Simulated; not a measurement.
**Run report: SrScCoO₄, geometry relaxation (part 1 of 2)**

System: SrScCoO₄ (I4mm, 7 atoms in the cell).
Method: DFT PBEsol, scalar-relativistic, plane waves, PAW, no spin polarisation.

The structure derives from a Materials Project entry. It belongs to a series of runs on one base structure; here: La -> Sc on all its sites, cell and atoms relaxed.

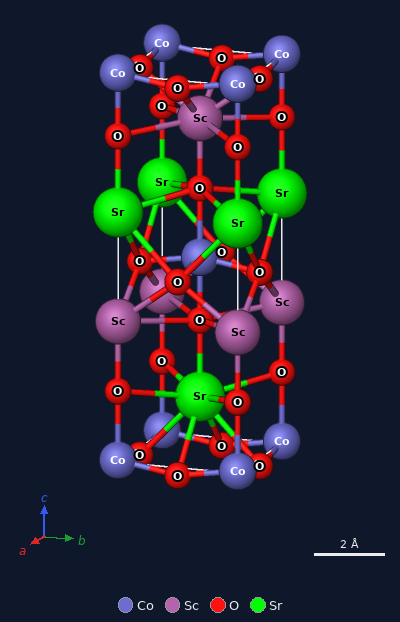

Figure 1. The input geometry (ball-and-stick view of the cell 2 times as large as that of the calculation, set on its symmetry axes, seen slightly off an axis). An atom can appear more than once, as a periodic image.

## The input
```yaml
crystal:
  lattice:
    - [-1.82841473, 1.82841473, 5.7338342739]
    - [1.82841473, -1.82841473, 5.7338342739]
    - [1.82841473, 1.82841473, -5.7338342739]
  atoms:
    - { symbol: Co, position: [0.0054840378, 0.0054840378, 0.0] }
    - { symbol: Sc, position: [0.3636953027, 0.3636953027, 0.0] }
    - { symbol: O, position: [0.9799142305, 0.4799142305, 0.5] }
    - { symbol: O, position: [0.4799142305, 0.9799142305, 0.5] }
    - { symbol: O, position: [0.8422895803, 0.8422895803, 0.0] }
    - { symbol: O, position: [0.1833499685, 0.1833499685, 0.0] }
    - { symbol: Sr, position: [0.6453946495, 0.6453946495, 0.0] }
basis:
  ecutwfc: 420
kpoints:
  mp_grid: { grid: [12, 12, 12] }
hamiltonian:
  xc: pbesol
scf:
  occupations: { method: gaussian, width: 0.05 }
output:
  forces: true
  stress: true
  eigenvalues: true
  write_density: true
  write_potential: true
  elf: true
  volumetric_format: npy
relax:
  adjacent_minimum: "off"
  f_tol: 0.01
  max_steps: 50
  cell: { stress_tol: 0.1 }
```

Launched with:
```bash
dft run input.yaml --threads 8 --pin off --max-ram 14336MiB --backend cpu --events-out ev --progress --plain --runs-dir out
```

## Log
```
basis.fft_grid_basis auto: the FFT boxes are laid along the combinations [[1, -1, 0], [0, 1, 0], [1, 0, 1]] of the cell's own vectors, 5.172, 6.290 and 3.657 Å long. The dense box has 36×45×25 points. Along the cell's own vectors, as sized, it would have 45×45×45, 2.25 times as many. Of the 8 symmetry operations that the crystal satisfies within crystal.symmetry.tolerance (time reversal apart; of a slab, those that keep its plane) the dense box along the cell's own vectors carries 8, and the one as laid loses 7 of those. basis.fft_grid_basis: typed keeps the cell's own vectors: state it where this run's energies or levels are differenced outside the engine with another run's, or held beside a run that keeps those vectors. Those combinations have planes normal to reciprocal vector 3, as the cell's own vectors have. Each planar average written beside output.write_density, output.write_potential has a row for each plane of the box: 25. The volumetric files lie along those combinations, not along the cell's own vectors: a cube or XSF file states them, and fields.json those of NumPy files.
Engine: dft, x86_64-unknown-linux-gnu
Pseudopotentials: kind: paw
Pseudopotential: Co, paw, valence charge 17, recommended cutoff 420 eV (normal), Co.paw
Pseudopotential: Sc, paw, valence charge 11, recommended cutoff 420 eV (normal), Sc.paw
Pseudopotential: O, paw, valence charge 6, recommended cutoff 420 eV (normal), O.paw
Pseudopotential: Sr, paw, valence charge 10, recommended cutoff 420 eV (normal), Sr.paw
Functional definition: PBEsol
  exchange = pbesol_x
  correlation = pbesol_c
Crystal: 7 atoms, lattice volume = 76.675 Å³
Basis set: ecut = 420 eV, 1519 PW (Γ), FFT grids on a1−a2, a2, a1+a3, exchange–correlation on 72×90×50 points (8 copies of the dense FFT grid, shifted against one another)
Bands: 38, of which v1, the nominal top of the filled ones, is band 31 counted from 1 (30 counted from 0)
Symmetry: 8 space group operations
Space group: I4mm (ITA 107), of the structure as read, at distance tolerance 4.2e-5 Å
k-points: 163 of 1728 (time reversal used)
Non-local potential: Co, projectors of the file, l = 0: 3, l = 1: 2, l = 2: 3, l = 3: 1
Non-local potential: Sc, projectors of the file, l = 0: 3, l = 1: 2, l = 2: 3, l = 3: 1
Non-local potential: O, projectors of the file, l = 0: 2, l = 1: 2, l = 2: 1
Non-local potential: Sr, projectors of the file, l = 0: 3, l = 1: 2, l = 2: 2
PAW form: soft (Blöchl's): semilocal exchange-correlation on the pseudo side does not see the compensation charge
PAW frozen core: Co, regenerated for the run's functional, and the local potential with it (the file was generated under x = pbe(κ = 0.804, μ = 0.2195149727645171), c = pbe(β = 0.06672455060314922))
PAW frozen core: Sc, regenerated for the run's functional, and the local potential with it (the file was generated under x = pbe(κ = 0.804, μ = 0.2195149727645171), c = pbe(β = 0.06672455060314922))
PAW frozen core: O, regenerated for the run's functional, and the local potential with it (the file was generated under x = pbe(κ = 0.804, μ = 0.2195149727645171), c = pbe(β = 0.06672455060314922))
PAW frozen core: Sr, regenerated for the run's functional, and the local potential with it (the file was generated under x = pbe(κ = 0.804, μ = 0.2195149727645171), c = pbe(β = 0.06672455060314922))
PAW one-centre angular grid: Co, 590 points (default); XC on 64 Gauss nodes
PAW one-centre angular grid: Sc, 590 points (default); XC on 64 Gauss nodes
PAW one-centre angular grid: O, 110 points (default); XC on 64 Gauss nodes
PAW one-centre angular grid: Sr, 110 points (default); XC on 64 Gauss nodes
Initial density: superposition of atomic densities (neutral atoms: chi_scale 0, normalization atom), corrected by the library's trained network
Initial wavefunctions: pseudopotential atomic-orbital guess
Functional: x = pbesol(κ = 0.804, μ = 0.12345679012345678), c = pbesol(β = 0.046)
SCF iter   1: F=—  HF=-12946.381735 eV  |F-HF|=—  |Δ(HF+E_count)|=         —  Δρ=1.96e-2  dr2=2.34e-1  ethr=1.77e-3  ⟨swp⟩=7.3  Hψ=26798  notcnv=0  defer=13
preconditioner: auto → Resta (q_TF=auto, 2.633 Å⁻¹)  ε∞=6.2  [insulator: Δε(μ)=0.156 eV  Ē_g=13.162 eV  σ=0.050 eV  W_gap=0.56  n_scr=24 (ndim 8)  ℏωp=30.0 eV  f_vac=0.008  D(μ)=0.59/eV (n_scr^D=2)  ε∞_Penn≈6.2]
SCF iter   2: F=—  HF=-12946.331482 eV  |F-HF|=—  |Δ(HF+E_count)|=   5.03e-2  Δρ=6.15e-3  dr2=2.70e-2  ethr=3.78e-4  ⟨swp⟩=2.0  Hψ=10213  notcnv=0  defer=290
SCF iter   3: F=—  HF=-12946.326570 eV  |F-HF|=—  |Δ(HF+E_count)|=   4.91e-3  Δρ=1.85e-3  dr2=2.94e-3  ethr=4.35e-5  ⟨swp⟩=2.0  Hψ=8240  notcnv=0  defer=290
SCF iter   4: F=—  HF=-12946.326053 eV  |F-HF|=—  |Δ(HF+E_count)|=   5.18e-4  Δρ=3.92e-4  dr2=2.15e-4  ethr=4.75e-6  ⟨swp⟩=2.4  Hψ=8150  notcnv=0  defer=290
SCF iter   5: F=—  HF=-12946.326024 eV  |F-HF|=—  |Δ(HF+E_count)|=   2.85e-5  Δρ=1.29e-4  dr2=1.74e-5  ethr=3.47e-7  ⟨swp⟩=2.0  Hψ=7855  notcnv=0  defer=290
SCF iter   6: F=—  HF=-12946.326026 eV  |F-HF|=—  |Δ(HF+E_count)|=   2.19e-6  Δρ=3.08e-5  dr2=7.59e-7  ethr=2.81e-8  ⟨swp⟩=2.0  Hψ=8519  notcnv=0  defer=290
SCF iter   7: F=—  HF=-12946.326026 eV  |F-HF|=—  |Δ(HF+E_count)|=   1.51e-8  Δρ=1.35e-5  dr2=1.01e-7  ethr=1.61e-10  ⟨swp⟩=15.1  Hψ=52197  notcnv=0
SCF iter   8: F=-12946.326026 eV  HF=-12946.326026 eV  |F-HF|=1.88e-9  |Δ(HF+E_count)|=   1.17e-8  Δρ=2.96e-6  dr2=6.26e-9  ethr=1.61e-10  ⟨swp⟩=9.4  Hψ=41895  notcnv=0
SCF 1 converged in 8 iterations: F = -12946.326026 eV  dr2 = 6.26e-9
  greatest PAW one-centre occupation: 1.000 electrons in one spin orbital (limit 2), on the Co atom at site 0 (counted from 0), in its partial waves of l = 1
relax step   1: F+E_penalty+E_count = -12946.32602642 eV  Δ(F+E_penalty+E_count) = +0.000e0 eV  max|allowed force component| = 4.632e-2 eV/Å  Δτ_max = 0.0000 Å  P = -0.263 GPa  Ω = 76.675 Å³  (8 SCF iters, dr2 threshold 1.00e-7 eV, accepted)
Crystal: 7 atoms, lattice volume = 76.583 Å³
Initial density: handed on by an earlier stage of this run
Initial wavefunctions: those handed on with the density
iter 1 solved again at ethr=8.64e-8 eV; its pass at ethr=3.10e-3 eV (dr2=5.35e-5 eV) is discarded
SCF iter   1: F=—  HF=-12946.326580 eV  |F-HF|=—  |Δ(HF+E_count)|=         —  Δρ=3.30e-4  dr2=5.24e-5  ethr=8.64e-8  ⟨swp⟩=2.0  Hψ=28292  notcnv=0
preconditioner: auto → Resta (q_TF=auto, 2.634 Å⁻¹)  ε∞=6.1  [insulator: Δε(μ)=0.119 eV  Ē_g=13.252 eV  σ=0.050 eV  W_gap=0.52  n_scr=24 (ndim 8)  ℏωp=30.0 eV  f_vac=0.003  D(μ)=0.58/eV (n_scr^D=2)  ε∞_Penn≈6.1]
SCF iter   2: F=—  HF=-12946.326576 eV  |F-HF|=—  |Δ(HF+E_count)|=   4.41e-6  Δρ=1.69e-4  dr2=1.62e-5  ethr=8.46e-8  ⟨swp⟩=1.0  Hψ=6194  notcnv=0
SCF iter   3: F=—  HF=-12946.326574 eV  |F-HF|=—  |Δ(HF+E_count)|=   2.50e-6  Δρ=2.30e-5  dr2=4.86e-7  ethr=2.61e-8  ⟨swp⟩=2.0  Hψ=9015  notcnv=0
iter 4 did not close the SCF: its close was put off for the readings that it lacked (scf_convergence_deferred on its scf_iter line)
SCF iter   4: F=-12946.326573 eV  HF=-12946.326573 eV  |F-HF|=3.27e-8  |Δ(HF+E_count)|=   7.16e-8  Δρ=1.01e-5  dr2=6.09e-8  ethr=7.84e-10  ⟨swp⟩=2.0  Hψ=8092  notcnv=0
iter 5 did not close the SCF: its close was put off for the readings that it lacked (scf_convergence_deferred on its scf_iter line)
SCF iter   5: F=-12946.326573 eV  HF=-12946.326573 eV  |F-HF|=5.18e-9  |Δ(HF+E_count)|=   1.07e-8  Δρ=3.02e-6  dr2=7.74e-9  ethr=9.82e-11  ⟨swp⟩=2.0  Hψ=10961  notcnv=0
SCF iter   6: F=-12946.326573 eV  HF=-12946.326573 eV  |F-HF|=2.18e-10  |Δ(HF+E_count)|=   1.16e-9  Δρ=8.44e-7  dr2=6.09e-10  ethr=1.25e-11  ⟨swp⟩=6.0  Hψ=39217  notcnv=0
SCF 2 converged in 6 iterations: F = -12946.326573 eV  dr2 = 6.09e-10
relax step   2: F+E_penalty+E_count = -12946.32657343 eV  Δ(F+E_penalty+E_count) = -5.470e-4 eV  max|allowed force component| = 3.222e-2 eV/Å  Δτ_max = 0.0009 Å  P = -0.043 GPa  Ω = 76.583 Å³  energy of the carried Pulay correction = +4.149e-4 eV  (6 SCF iters, dr2 threshold 2.49e-7 eV, accepted)
Crystal: 7 atoms, lattice volume = 76.544 Å³
Basis set: ecut = 420 eV, 1495 PW (Γ), FFT grids on a1−a2, a2, a1+a3, exchange–correlation on 72×90×50 points (8 copies of the dense FFT grid, shifted against one another)
iter 1 solved again at ethr=6.06e-8 eV; its pass at ethr=3.10e-3 eV (dr2=3.76e-5 eV) is discarded
SCF iter   1: F=—  HF=-12946.326778 eV  |F-HF|=—  |Δ(HF+E_count)|=         —  Δρ=3.33e-4  dr2=3.97e-5  ethr=6.06e-8  ⟨swp⟩=2.1  Hψ=27681  notcnv=0
preconditioner: auto → Resta (q_TF=auto, 2.634 Å⁻¹)  ε∞=6.1  [insulator: Δε(μ)=0.123 eV  Ē_g=13.255 eV  σ=0.050 eV  W_gap=0.52  n_scr=24 (ndim 8)  ℏωp=30.0 eV  f_vac=0.003  D(μ)=0.58/eV (n_scr^D=2)  ε∞_Penn≈6.1]
SCF iter   2: F=—  HF=-12946.326775 eV  |F-HF|=—  |Δ(HF+E_count)|=   3.15e-6  Δρ=1.59e-4  dr2=8.79e-6  ethr=6.06e-8  ⟨swp⟩=2.3  Hψ=8477  notcnv=0
SCF iter   3: F=—  HF=-12946.326773 eV  |F-HF|=—  |Δ(HF+E_count)|=   1.47e-6  Δρ=2.43e-5  dr2=5.39e-7  ethr=1.42e-8  ⟨swp⟩=2.0  Hψ=8713  notcnv=0
iter 4 did not close the SCF: its close was put off for the readings that it lacked (scf_convergence_deferred on its scf_iter line)
SCF iter   4: F=-12946.326773 eV  HF=-12946.326773 eV  |F-HF|=2.38e-8  |Δ(HF+E_count)|=   1.08e-7  Δρ=6.85e-6  dr2=4.13e-8  ethr=8.69e-10  ⟨swp⟩=2.0  Hψ=8650  notcnv=0
iter 5 did not close the SCF: its close was put off for the readings that it lacked (scf_convergence_deferred on its scf_iter line)
SCF iter   5: F=-12946.326773 eV  HF=-12946.326773 eV  |F-HF|=3.08e-9  |Δ(HF+E_count)|=   8.85e-9  Δρ=2.35e-6  dr2=4.52e-9  ethr=6.67e-11  ⟨swp⟩=2.0  Hψ=9320  notcnv=0
SCF iter   6: F=-12946.326773 eV  HF=-12946.326773 eV  |F-HF|=1.11e-10  |Δ(HF+E_count)|=  8.02e-10  Δρ=5.62e-7  dr2=2.48e-10  ethr=7.29e-12  ⟨swp⟩=6.3  Hψ=39115  notcnv=0
SCF 3 converged in 6 iterations: F = -12946.326773 eV  dr2 = 2.48e-10
relax step   3: F+E_penalty+E_count = -12946.32677319 eV  Δ(F+E_penalty+E_count) = -1.998e-4 eV  max|allowed force component| = 1.540e-2 eV/Å  Δτ_max = 0.0010 Å  P = +0.045 GPa  Ω = 76.544 Å³  energy of the carried Pulay correction = +5.898e-4 eV  (6 SCF iters, accepted)
Crystal: 7 atoms, lattice volume = 76.551 Å³
iter 1 solved again at ethr=1.56e-8 eV; its pass at ethr=3.10e-3 eV (dr2=9.70e-6 eV) is discarded
SCF iter   1: F=—  HF=-12946.326759 eV  |F-HF|=—  |Δ(HF+E_count)|=         —  Δρ=1.31e-4  dr2=1.05e-5  ethr=1.56e-8  ⟨swp⟩=2.1  Hψ=25778  notcnv=0
preconditioner: auto → Resta (q_TF=auto, 2.634 Å⁻¹)  ε∞=6.1  [insulator: Δε(μ)=0.123 eV  Ē_g=13.254 eV  σ=0.050 eV  W_gap=0.52  n_scr=24 (ndim 8)  ℏωp=30.0 eV  f_vac=0.003  D(μ)=0.58/eV (n_scr^D=2)  ε∞_Penn≈6.1]
SCF iter   2: F=—  HF=-12946.326759 eV  |F-HF|=—  |Δ(HF+E_count)|=   4.70e-7  Δρ=6.19e-5  dr2=2.60e-6  ethr=1.56e-8  ⟨swp⟩=1.9  Hψ=6952  notcnv=0
SCF iter   3: F=—  HF=-12946.326759 eV  |F-HF|=—  |Δ(HF+E_count)|=   5.06e-7  Δρ=1.18e-5  dr2=1.94e-7  ethr=4.20e-9  ⟨swp⟩=2.0  Hψ=7783  notcnv=0
SCF iter   4: F=—  HF=-12946.326758 eV  |F-HF|=—  |Δ(HF+E_count)|=   4.63e-8  Δρ=4.46e-6  dr2=1.77e-8  ethr=3.13e-10  ⟨swp⟩=2.0  Hψ=8905  notcnv=0
iter 5 did not close the SCF: its close was put off for the readings that it lacked (scf_convergence_deferred on its scf_iter line)
SCF iter   5: F=-12946.326758 eV  HF=-12946.326758 eV  |F-HF|=1.03e-9  |Δ(HF+E_count)|=   4.56e-9  Δρ=1.61e-6  dr2=1.67e-9  ethr=2.86e-11  ⟨swp⟩=2.0  Hψ=9237  notcnv=0
SCF iter   6: F=-12946.326758 eV  HF=-12946.326758 eV  |F-HF|=1.27e-10  |Δ(HF+E_count)|=  1.56e-10  Δρ=6.02e-7  dr2=2.33e-10  ethr=2.69e-12  ⟨swp⟩=6.0  Hψ=37033  notcnv=0
SCF 4 converged in 6 iterations: F = -12946.326758 eV  dr2 = 2.33e-10
relax step   4: F+E_penalty+E_count = -12946.32675845 eV  Δ(F+E_penalty+E_count) = +1.473e-5 eV  max|allowed force component| = 7.103e-3 eV/Å  Δτ_max = 0.0005 Å  P = +0.023 GPa  Ω = 76.551 Å³  energy of the carried Pulay correction = +5.623e-4 eV  (6 SCF iters, accepted)
Initial wavefunctions: pseudopotential atomic-orbital guess (no wavefunctions were taken with the density)
iter 1 solved again at ethr=8.77e-7 eV; its pass at ethr=3.10e-3 eV (dr2=5.44e-4 eV) is discarded
SCF iter   1: F=—  HF=-12946.326214 eV  |F-HF|=—  |Δ(HF+E_count)|=         —  Δρ=1.74e-5  dr2=6.15e-8  ethr=8.77e-7  ⟨swp⟩=3.6  Hψ=43497  notcnv=0
eigensolver tolerance schedule: the retry pair's looser diagonalisation over-reported the residual by 8840.10 of it (diagonalisation noise at an unbounded share of the residual, at the tolerance the schedule requests for it); recorded, not acted on — ethr = c·dr2/N_el stays at c = 1.0e-1
SCF iter   2: F=—  HF=-12946.326206 eV  |F-HF|=—  |Δ(HF+E_count)|=   8.31e-6  Δρ=8.91e-6  dr2=1.93e-8  ethr=9.92e-11  ⟨swp⟩=3.9  Hψ=16537  notcnv=0
SCF iter   3: F=—  HF=-12946.326206 eV  |F-HF|=—  |Δ(HF+E_count)|=   3.91e-9  Δρ=3.96e-6  dr2=3.54e-9  ethr=3.11e-11  ⟨swp⟩=2.4  Hψ=10163  notcnv=0
iter 4 did not close the SCF: its close was put off for the readings that it lacked (scf_convergence_deferred on its scf_iter line)
SCF iter   4: F=-12946.326206 eV  HF=-12946.326206 eV  |F-HF|=1.38e-10  |Δ(HF+E_count)|=   1.02e-9  Δρ=3.96e-7  dr2=1.23e-10  ethr=5.71e-12  ⟨swp⟩=2.0  Hψ=8299  notcnv=0
iter 5 did not close the SCF: its close was put off for the readings that it lacked (scf_convergence_deferred on its scf_iter line)
SCF iter   5: F=-12946.326206 eV  HF=-12946.326206 eV  |F-HF|=1.09e-11  |Δ(HF+E_count)|=  7.28e-12  Δρ=1.72e-7  dr2=2.23e-11  ethr=1.00e-12  ⟨swp⟩=1.1  Hψ=6206  notcnv=0
SCF iter   6: F=-12946.326206 eV  HF=-12946.326206 eV  |F-HF|=5.46e-12  |Δ(HF+E_count)|=  3.64e-12  Δρ=6.34e-8  dr2=4.67e-12  ethr=1.00e-12  ⟨swp⟩=5.1  Hψ=30019  notcnv=0
SCF 5 converged in 6 iterations: F = -12946.326206 eV  dr2 = 4.67e-12
relax step   5: F+E_penalty+E_count = -12946.32620560 eV  Δ(F+E_penalty+E_count) = +5.529e-4 eV  max|allowed force component| = 7.163e-3 eV/Å  Δτ_max = 0.0000 Å  P = +0.010 GPa  Ω = 76.551 Å³  stress off target by 2.09e-2 GPa  SCF on the basis re-selected at this cell (its energy is not comparable with the rows above)  (6 SCF iters)
```

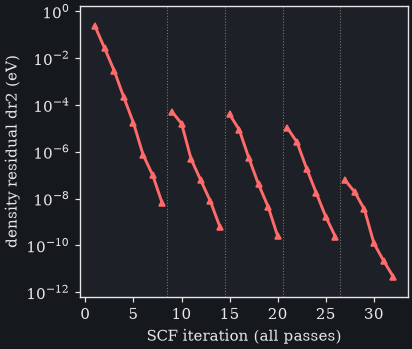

Figure 2. Convergence of the self-consistent field: density residual dr2 against the SCF iteration. The dotted lines part the SCF passes of the relaxation: geometry steps, rejected trials and re-solves on a re-selected basis. The 5 passes take 6 to 8 iterations each, 32 in all.

Time and hardware: the PBEsol cell relaxation behind this (7 atoms in its input) took 27 s of wall time on 8 threads of Intel Xeon 6975P-C (Granite Rapids), with a peak memory of 0.78 GiB. The host was shared, so the time is rough. The program was a development build.
